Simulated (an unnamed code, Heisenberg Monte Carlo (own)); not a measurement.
# From J_ij to an ordering temperature, by hand: NaVF3

Given the computed couplings of NaVF3, work out by hand what they imply, and check the program's own numbers.

Program: the unnamed code. Level of theory: PBEsol with U = 2.56 eV on V d; plane-wave spin-polarised DFT, collinear, default PAW files, exchange couplings from one run's states. Results are calculated unless marked as measured.

In doubt: couplings from runs with rigid moments are approximate, which bears on exchange couplings and what follows from them.

### Step 1. Set-up

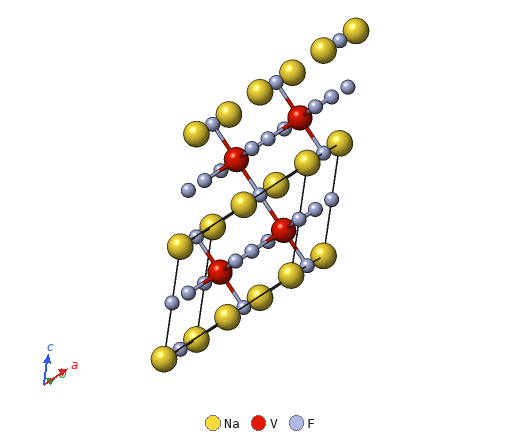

Start, viewed slightly off an axis; sodium yellow, vanadium red, fluorine light blue. 1×1×2 cells are drawn. Some periodic images of atoms are drawn too.

As a file:

```cif
data_structure
_symmetry_space_group_name_H-M 'Pm-3m'
_symmetry_Int_Tables_number 221
_cell_length_a 4.1678
_cell_length_b 4.1678
_cell_length_c 4.1678
_cell_angle_alpha 90.000
_cell_angle_beta 90.000
_cell_angle_gamma 90.000
_cell_volume 72.40
loop_
_atom_site_label
_atom_site_type_symbol
_atom_site_symmetry_multiplicity
_atom_site_Wyckoff_symbol
_atom_site_fract_x
_atom_site_fract_y
_atom_site_fract_z
_atom_site_occupancy
Na1 Na 1 a 0.00000 0.00000 0.00000 1
V1 V 1 b 0.50000 0.50000 0.50000 1
F1 F 3 c 0.00000 0.50000 0.50000 1
```

### Step 2. The couplings

File input.yaml:

```yaml
crystal:
  lattice:
    - [8.335674, 0.0, 0.0]
    - [4.167837, 4.167837, 0.0]
    - [4.167837, 0.0, 4.167837]
  atoms:
    - { symbol: Na, position: [0.0, 0.0, 0.0] }
    - { symbol: Na, position: [0.5, 0.0, 0.0] }
    - { symbol: V, position: [0.75, 0.5, 0.5], spin: 2.2 }
    - { symbol: V, position: [0.25, 0.5, 0.5], spin: -2.2 }
    - { symbol: F, position: [0.5, 0.5, 0.5] }
    - { symbol: F, position: [0.0, 0.5, 0.5] }
    - { symbol: F, position: [0.0, 0.0, 0.5] }
    - { symbol: F, position: [0.5, 0.0, 0.5] }
    - { symbol: F, position: [0.0, 0.5, 0.0] }
    - { symbol: F, position: [0.5, 0.5, 0.0] }
magnetization:
  spin_polarized: true
kpoints:
  mp_grid: { grid: [4, 8, 8] }
  band_path:
    path:
      - [0.0, 0.0, 0.0]
      - [0.0, 0.5, 0.0]
      - [0.25, 0.625, 0.25]
      - [0.75, 0.75, 0.375]
      - [0.0, 0.0, 0.0]
      - [0.5, 0.5, 0.5]
      - [0.5, 0.75, 0.25]
    npoints: 11
hamiltonian:
  xc: pbesol
  hubbard:
    sites: [{ species: V, l: d, u_eff: 2.56, starting_ns: occupation_matrices }]
    projectors: ortho-atomic
scf:
  occupations: { method: fermi_dirac, width: 0.1 }
  lower_state_search: "off"
output:
  write_bands: true
  eigenstates:
    nscf_kmesh: { grid: [4, 8, 8] }
    top_band: c64
    exchange_couplings: { magnetic: [{ species: V }] }
checkpoint:
  read: ground.run
```

On the command line:

```console
> dft run input.yaml --threads 4 --pin off --max-ram 8192MiB --backend cpu --events-out ev --progress --plain --runs-dir out
```

Numbers of over 12 decimals in the logs are rounded to 6 here.

What it wrote:

```text
[...]
k-point 0 ↑: bands = [... 39 lower, 1.3598, 5.4377, 5.4377, 5.4377, 6.8388, 9.2260, 9.2260, 10.6537, ... 9 higher]
  k-point 1 ↑: bands = [... 39 lower, 1.3583, 5.4383, 5.4675, 5.4675, 7.0655, 9.2295, 9.3424, 10.5698, ... 9 higher]
  k-point 2 ↑: bands = [... 39 lower, 1.3556, 5.4409, 5.5309, 5.5309, 7.6639, 9.2377, 9.5158, 10.4768, ... 9 higher]
  k-point 18 ↓: bands = [... 39 lower, 1.0990, 5.5037, 5.5520, 5.5520, 8.9865, 9.0461, 9.6300, 9.6300, ... 9 higher]
Occupation matrices written to <dir>
[key lines of the parts left out:]
SCF converged after 11 iterations
Magnetization: -0.0000 μB (43.0000 up, 43.0000 down)
Free energy (F): -13531.148531 eV
Fermi energy:    6.493013 eV
```

Run time: 3 min. Hardware: 4 threads of Arm Neoverse V2, shared host; peak memory 1.8 GiB; 12 min of CPU time.

This run about the antiferromagnetic state, at constrained moments, gave the couplings below. The convention is E = −Σ J_ij e_i·e_j over ordered pairs of unit vectors, so every pair counts twice and J > 0 favours parallel moments. The V atoms that carry the moments see the same couplings, so one of them stands for all; s is +1 for neighbours whose moment is parallel in this state and −1 for opposed ones.

| distance (Å) | neighbours z | s | J (meV) |
| --- | --- | --- | --- |
| 4.17 | 6 | -1 | -2.96 |
| 5.89 | 12 | +1 | 0.00866 |

Shells beyond 5.89 Å are left out: from this cut on the running sum stays, over the next shells, within 2.5 % of the sum out to 10.2 Å, so closeness to the program's value is partly built in; the exercise shows the formula.

### Step 3. The molecular field

In mean field each spin sees h = 2 J₀ m along its own direction, with J₀ = Σ z s J (the 2 comes from counting each pair twice). For classical unit spins m = coth x − 1/x with x = h/k_BT, which is x/3 for small x, so order sets in at k_BT = 2 J₀/3.

| distance (Å) | z × s × J | term (meV) | running J₀ (meV) | 2 J₀/3k_B (K) |
| --- | --- | --- | --- | --- |
| 4.17 | 6 × (-1) × (-2.96) | 17.8 | 17.8 | 137 |
| 5.89 | 12 × (+1) × (0.00866) | 0.104 | 17.9 | 138 |

With k_B = 0.08617 meV/K: T = 2 × 17.86 / (3 × 0.08617) = 138 K. The program, summing all shells, gives 138 K.

### Step 4. Energies of other orders

The energy of a collinear order is −Σ z s J a spin, with the signs s of that order. Summed by program over every pair out to 10.2 Å, against the free energies of self-consistent runs at a smearing of 0.1 eV (meV a magnetic atom, above «antiferro q=(1/2,1/2,1/2) +−»; q in fractions of the reciprocal vectors of the smallest cell):

| typed order | from the couplings | self-consistent | largest moment (μB) |
| --- | --- | --- | --- |
| antiferro q=(0,1/2,1/2) +− | 11.9 | 11.5 | 2.24 |
| antiferro q=(0,0,1/2) +− | 23.8 | 23.1 | 2.24 |
| ferro + | 35.5 | 34.3 | 2.24 |

### Step 5. What came out

| Property | Result |
| --- | --- |
| J₀ from the table | 17.9 meV |
| mean-field temperature by hand | 138 K |
| mean-field temperature of the program | 138 K |

What this shows: The table gives J₀ = 17.9 meV and a mean-field temperature of 138 K, 0.16 % from the program's value. Summed by distance, the neighbours at 4.17 Å support the order most, with 17.8 meV. The couplings miss the energies of the other orders by up to 4 %; leaving out the last 1 Å of pairs moves the sums by up to 0.0120 meV. Fluctuations lower the estimate: 91.2 K by Tyablikov, 94.5 K by Monte Carlo (own code), smoothed heat-capacity peak and 103 K by its susceptibility peak, against 138 K in mean field.

To bear in mind: In sibling runs with other settings (the kind of rotation and strain; 7 of 7 at rigid moments) the mean-field temperature, where this order stays the lowest by its couplings, runs from 118 to 164 K. This exercise is set only for crystals whose listed pairs give the program's mean-field value within 4 %, so that agreement is no test of the method. Temperatures are for classical spins of fixed length. The cell is a computed entry of a database, at its computed volume; whether it is the phase that this substance takes at low temperature was not checked, so the results belong to this structure alone. The program's own search for lower states was off in the run that this rests on.

[Logs and program files are shortened in this print: banners, set-up blocks, solver, clock and traceback lines can be left out without a mark of their own.]

[Logs are printed without paths, hosts, clocks, repeated set-up lines and the standing remarks that a program may print on its own settings, such as how far it seeks lower states.]

[Hosts, paths, dates, database ids (printed as entryN), source tags and the programs' standing remarks are cut or masked in the printed files.]

[Where a cell is said to come from a database of computed structures, the database is the Materials Project.]
